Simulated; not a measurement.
# C3H4ClF: one molecule under many settings, part 2 of 2

Gaussian basis; the settings change from run to run. The steps go on from the part before.

**7. HF/def2-TZVPP**

This run has unrestricted orbitals, density fitting with def2-universal-jkfit, the search for lower states set to full.

in.yaml reads:

```yaml
crystal:
  periodic: [false, false, false]
  atoms:
    - {symbol: C, position_ang: [0.513663, 0.866748, -0.981343]}
    - {symbol: C, position_ang: [0.505855, -0.077066, -0.059040]}
    - {symbol: Cl, position_ang: [1.936158, -0.930984, 0.407320]}
    - {symbol: C, position_ang: [-0.686449, -0.548329, 0.706320]}
    - {symbol: F, position_ang: [-1.814852, 0.134589, 0.326442]}
    - {symbol: H, position_ang: [-0.412729, 1.367105, -1.231881]}
    - {symbol: H, position_ang: [1.421969, 1.153160, -1.493124]}
    - {symbol: H, position_ang: [-0.847142, -1.617099, 0.529161]}
    - {symbol: H, position_ang: [-0.528074, -0.394422, 1.779046]}
basis:
  gaussian: {orbitals: def2-TZVPP, fitting: {mean_field: def2-universal-jkfit}}
magnetization: {spin_polarized: true, initial_magnetization: 0}
hamiltonian: {xc: {name: HF}}
scf: {lower_state_search: full}
output: {forces: true}
```

The run is started by

```
> dft run in.yaml --threads 2 --pin off --events-out ev --progress --plain --max-ram 4352MiB
```

The log of the run, shortened:

```text
Functional definition: HF
  name "HF"
  cite "Fock, Z. Phys. 61, 126 (1930) doi:10.1007/BF01340294"
  parent pbe
[...]
502 factors; integrals over basis functions are off by at most 1.6e0 eV
[...]
mean field -18366.10983678 eV, -674.9420875052 hartree, gradient 5.8e-6 eV, S^2 0.000000; 0 other end points of the search recorded, 0 dependent functions left out
[...]
reference -18366.10983678 eV, -674.9420875052 hartree; 24, 24 occupied and 198, 198 virtual orbitals, 502 factors
Total energy: -18366.10983678 eV, -674.9420875052 hartree
Atom 0 at     0.513663     0.866748    -0.981343 Å, force    -0.027900    -0.291713     0.292160 eV/Å
Atom 1 at     0.505855    -0.077066    -0.059040 Å, force    -0.091163     0.716994    -0.675239 eV/Å
Atom 2 at     1.936158    -0.930984     0.407320 Å, force     0.178279    -0.062733     0.016161 eV/Å
Atom 3 at    -0.686449    -0.548329     0.706320 Å, force    -0.573843    -0.166419     0.308709 eV/Å
Atom 4 at    -1.814852     0.134589     0.326442 Å, force     0.604818    -0.379665     0.217404 eV/Å
Atom 5 at    -0.412729     1.367105    -1.231881 Å, force     0.385896    -0.177289     0.073657 eV/Å
Atom 6 at     1.421969     1.153160    -1.493124 Å, force    -0.331092    -0.101771     0.183222 eV/Å
Atom 7 at    -0.847142    -1.617099     0.529161 Å, force    -0.005913     0.488092     0.054074 eV/Å
Atom 8 at    -0.528074    -0.394422     1.779046 Å, force    -0.139081    -0.025495    -0.470148 eV/Å
Dipole moment:     0.046067    -0.019180     0.007854 e Å
```

Wall time 6 s (2 threads of Arm Neoverse V1, shared host).

Largest force 0.989 eV/Å, dipole 0.24 D, ⟨S²⟩ 0.000.

**8. wPBEh/cc-pVDZ**

in.yaml: that of step 7 with these lines changed.

```diff
@@ -13,6 +13,4 @@
 basis:
-  gaussian: {orbitals: def2-TZVPP, fitting: {mean_field: def2-universal-jkfit}}
-magnetization: {spin_polarized: true, initial_magnetization: 0}
-hamiltonian: {xc: {name: HF}}
-scf: {lower_state_search: full}
+  gaussian: {orbitals: cc-pVDZ}
+hamiltonian: {xc: {name: wPBEh}}
 output: {forces: true}
```

Same command.

The log of the run, shortened:

```text
Functional definition: wPBEh
  name "wPBEh"
  cite "Heyd, Scuseria & Ernzerhof, J. Chem. Phys. 118, 8207 (2003) doi:10.1063/1.1564060"
  cite "Krukau, Vydrov, Izmaylov & Scuseria, J. Chem. Phys. 125, 224106 (2006) doi:10.1063/1.2404663"
  cite "Heyd & Scuseria, J. Chem. Phys. 120, 7274 (2004) doi:10.1063/1.1668634"
  cite "Ernzerhof & Perdew, J. Chem. Phys. 109, 3313 (1998) doi:10.1063/1.476928"
  cite "Perdew, Burke & Ernzerhof, Phys. Rev. Lett. 77, 3865 (1996) doi:10.1103/PhysRevLett.77.3865"
  parent pbe
[...]
890 factors; integrals over basis functions are off by at most 1.2e-3 eV
83 factors; integrals over basis functions are off by at most 2.7e-7 eV
[...]
mean field -18405.82946473 eV, -676.4017569097 hartree, gradient 1.6e-5 eV, S^2 0.000000; 0 other end points of the search recorded, 0 dependent functions left out
[...]
reference -18405.82949374 eV, -676.4017579754 hartree; 24, 24 occupied and 70, 70 virtual orbitals, 890 factors
Total energy: -18405.82949374 eV, -676.4017579754 hartree
Atom 0 at     0.513663     0.866748    -0.981343 Å, force    -0.023690     0.200913    -0.189611 eV/Å
Atom 1 at     0.505855    -0.077066    -0.059040 Å, force    -0.161405    -0.217918     0.254685 eV/Å
Atom 2 at     1.936158    -0.930984     0.407320 Å, force     0.354005    -0.190563     0.095740 eV/Å
Atom 3 at    -0.686449    -0.548329     0.706320 Å, force    -0.115603     0.176508    -0.143824 eV/Å
Atom 4 at    -1.814852     0.134589     0.326442 Å, force    -0.110869     0.118840    -0.087227 eV/Å
Atom 5 at    -0.412729     1.367105    -1.231881 Å, force    -0.285537     0.115266    -0.039548 eV/Å
Atom 6 at     1.421969     1.153160    -1.493124 Å, force     0.264387     0.079320    -0.145723 eV/Å
Atom 7 at    -0.847142    -1.617099     0.529161 Å, force    -0.000259    -0.291793    -0.026462 eV/Å
Atom 8 at    -0.528074    -0.394422     1.779046 Å, force     0.078970     0.009428     0.281969 eV/Å
Dipole moment:     0.007892    -0.024274     0.022490 e Å
```

Run time: 2.5 s. Hardware: 2 threads of Arm Neoverse V1, shared host.

Largest force 0.413 eV/Å, dipole 0.16 D.

**9. PBE0-DH/cc-pVTZ**

Options: atoms shaken by 0.15 Å, relativity set to scalar, high accuracy.

in.yaml reads:

```yaml
crystal:
  periodic: [false, false, false]
  atoms:
    - {symbol: C, position_ang: [0.417951, 1.055092, -1.069948]}
    - {symbol: C, position_ang: [0.847283, -0.035621, -0.343256]}
    - {symbol: Cl, position_ang: [2.146088, -0.802870, 0.363356]}
    - {symbol: C, position_ang: [-0.849787, -0.712080, 0.847218]}
    - {symbol: F, position_ang: [-2.092200, 0.171306, 0.143312]}
    - {symbol: H, position_ang: [-0.443878, 1.543471, -1.156668]}
    - {symbol: H, position_ang: [1.180347, 1.176444, -1.532164]}
    - {symbol: H, position_ang: [-0.885847, -1.435843, 0.529494]}
    - {symbol: H, position_ang: [-0.635235, -0.492190, 1.776342]}
basis:
  gaussian: {orbitals: cc-pVTZ}
hamiltonian: {xc: {name: PBE0-DH}, pseudopotentials: {relativity: scalar}}
accuracy: high
output: {forces: true}
```

Launched as before.

The log of the run, shortened:

```text
Functional definition: PBE0-DH
  name "PBE0-DH"
  cite "Brémond & Adamo, J. Chem. Phys. 135, 024106 (2011) doi:10.1063/1.3604569"
  cite "Perdew, Burke & Ernzerhof, Phys. Rev. Lett. 77, 3865 (1996) doi:10.1103/PhysRevLett.77.3865"
[...]
3650 factors; integrals over basis functions are off by at most 4.2e-9 eV
[...]
mean field -18430.92923372 eV, -677.3241564068 hartree, gradient 4.0e-8 eV, S^2 0.000000; 0 other end points of the search recorded, 0 dependent functions left out
9 core orbitals not correlated: weight in the atoms' cores, before any rotation towards them, 1.000 or more for the frozen orbitals, at most 0.000 for the correlated occupied ones
reference -18430.92923533 eV, -677.3241564658 hartree; 15, 15 occupied and 186, 186 virtual orbitals, 3650 factors
second order -32.29324839 eV of doubles, -0.00000000 eV of singles
[...]
Total energy: -18434.96589138 eV, -677.4725008394 hartree
Relativity: scalar
Atom 0 at     0.417951     1.055092    -1.069948 Å, force    -1.500143    -7.226267     7.056538 eV/Å
Atom 1 at     0.847283    -0.035621    -0.343256 Å, force    -7.412253     1.352004     2.880314 eV/Å
Atom 2 at     2.146088    -0.802870     0.363356 Å, force     0.588796     0.264352    -0.950844 eV/Å
Atom 3 at    -0.849787    -0.712080     0.847218 Å, force     0.792558    25.699838     0.824984 eV/Å
Atom 4 at    -2.092200     0.171306     0.143312 Å, force     3.781521    -2.723775     2.608061 eV/Å
Atom 5 at    -0.443878     1.543471    -1.156668 Å, force    -3.506041     1.100496    -0.054745 eV/Å
Atom 6 at     1.180347     1.176444    -1.532164 Å, force     8.996337     3.600343    -6.775006 eV/Å
Atom 7 at    -0.885847    -1.435843     0.529494 Å, force    -2.029423   -23.563167   -10.043042 eV/Å
Atom 8 at    -0.635235    -0.492190     1.776342 Å, force     0.288649     1.496175     4.453739 eV/Å
Dipole moment:     0.444436    -0.113578     0.103606 e Å
```

Wall time 71 s (2 threads of Arm Neoverse V1, shared host); peak memory 1.2 GiB.

Largest force 25.725 eV/Å, dipole 2.26 D.

**10. SPW92/cc-pVDZ**

Set apart from the defaults: a grid of angular degree 11, a point charge of 1.00 e beside it.

in.yaml reads:

```yaml
crystal:
  periodic: [false, false, false]
  atoms:
    - {symbol: C, position_ang: [0.513663, 0.866748, -0.981343]}
    - {symbol: C, position_ang: [0.505855, -0.077066, -0.059040]}
    - {symbol: Cl, position_ang: [1.936158, -0.930984, 0.407320]}
    - {symbol: C, position_ang: [-0.686449, -0.548329, 0.706320]}
    - {symbol: F, position_ang: [-1.814852, 0.134589, 0.326442]}
    - {symbol: H, position_ang: [-0.412729, 1.367105, -1.231881]}
    - {symbol: H, position_ang: [1.421969, 1.153160, -1.493124]}
    - {symbol: H, position_ang: [-0.847142, -1.617099, 0.529161]}
    - {symbol: H, position_ang: [-0.528074, -0.394422, 1.779046]}
basis:
  gaussian: {orbitals: cc-pVDZ, final_grid: {core_spheres: 5, valence_spheres: 4, degree: 11}, point_charges: [{charge: 1.00, position_ang: [4.667, -0.550, 0.310]}]}
hamiltonian: {xc: {name: SPW92}}
```

The command is unchanged.

The log of the run:

```text
Functional definition: SPW92
  name "SPW92"
  cite "Dirac, Proc. Camb. Phil. Soc. 26, 376 (1930) doi:10.1017/S0305004100016108"
  cite "Slater, Phys. Rev. 81, 385 (1951) doi:10.1103/PhysRev.81.385"
  cite "Perdew & Wang, Phys. Rev. B 45, 13244 (1992) doi:10.1103/PhysRevB.45.13244"
  exchange = slater_x
  correlation = pw_c
1172 factors; their error is unknown
mean field evaluation 1: about -18321.2483 eV, gradient 5.1e1 eV
mean field evaluation 2: about -18312.8221 eV, gradient 7.3e1 eV
mean field evaluation 4: about -18327.8305 eV, gradient 8.7e0 eV
mean field evaluation 8: about -18327.9954 eV, gradient 7.6e-1 eV
mean field evaluation 16: about -18327.9396 eV, gradient 7.1e-4 eV
mean field -18327.93960036 eV, -673.5393571897 hartree, gradient 5.7e-5 eV, S^2 0.000000; 0 other end points of the search recorded, 0 dependent functions left out
reference -18327.93961822 eV, -673.5393578459 hartree; 24, 24 occupied and 70, 70 virtual orbitals, 1172 factors
Total energy: -18327.93961822 eV, -673.5393578459 hartree
```

Run time: 0.5 s. Hardware: 2 threads of Arm Neoverse V1, shared host.

**11. All runs side by side**

```tsv
level	charge	multiplicity	geometry	functions	energy (eV)	time
BLYP/pcseg-2	0	3	relaxed	210	-18412.466	8 s
RPA/pcseg-2	0	3	relaxed	210	-18390.466	10 s
wB97X-V/6-31G	0	1	shaken	57	-18394.746	18 s
wPBEh/def2-TZVPD	-1	2	relaxed	233	-18407.256	88 s
r2SCAN0/cc-pVTZ-DK	-1	2	relaxed	210	-18453.456	22 s
HF/def2-TZVPP	0	1	relaxed	222	-18366.110	6 s
wPBEh/cc-pVDZ	0	1	relaxed	94	-18405.829	2.5 s
PBE0-DH/cc-pVTZ	0	1	shaken	210	-18434.966	71 s
SPW92/cc-pVDZ	0	1	relaxed, point charge	94	-18327.940	0.5 s
```

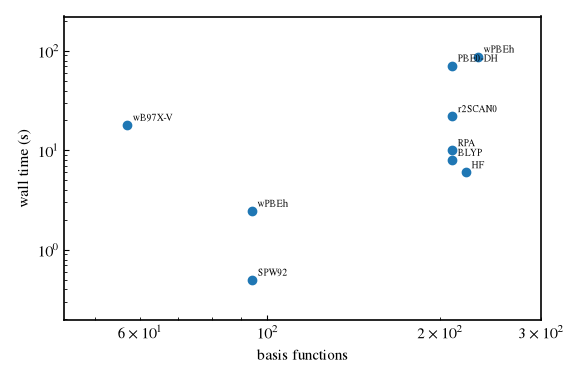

Wall time against the number of basis functions (shared host).

**12. Outcome**

What follows sums up all 2 parts.

| quantity | value |
| --- | --- |
| runs | 9 |
| quickest | SPW92/cc-pVDZ, 0.5 s |
| slowest | wPBEh/def2-TZVPD, 88 s |
| spread of total energies, same state and geometry | 39.7 eV |
| dipole, same state and geometry | 0.16 to 0.24 D |

**Reading.** Run time spans a factor of 175, from SPW92/cc-pVDZ to wPBEh/def2-TZVPD. The jobs differ in tasks and options as well as level. The totals spread over 40 eV; they can't be compared across methods or bases. At the PBE0-D4/def2-TZVP geometry and in the same state, runs without warnings or point charges leave forces up to 0.99 eV/Å (HF/def2-TZVPP), against 42.3 eV/Å where the atoms were moved.
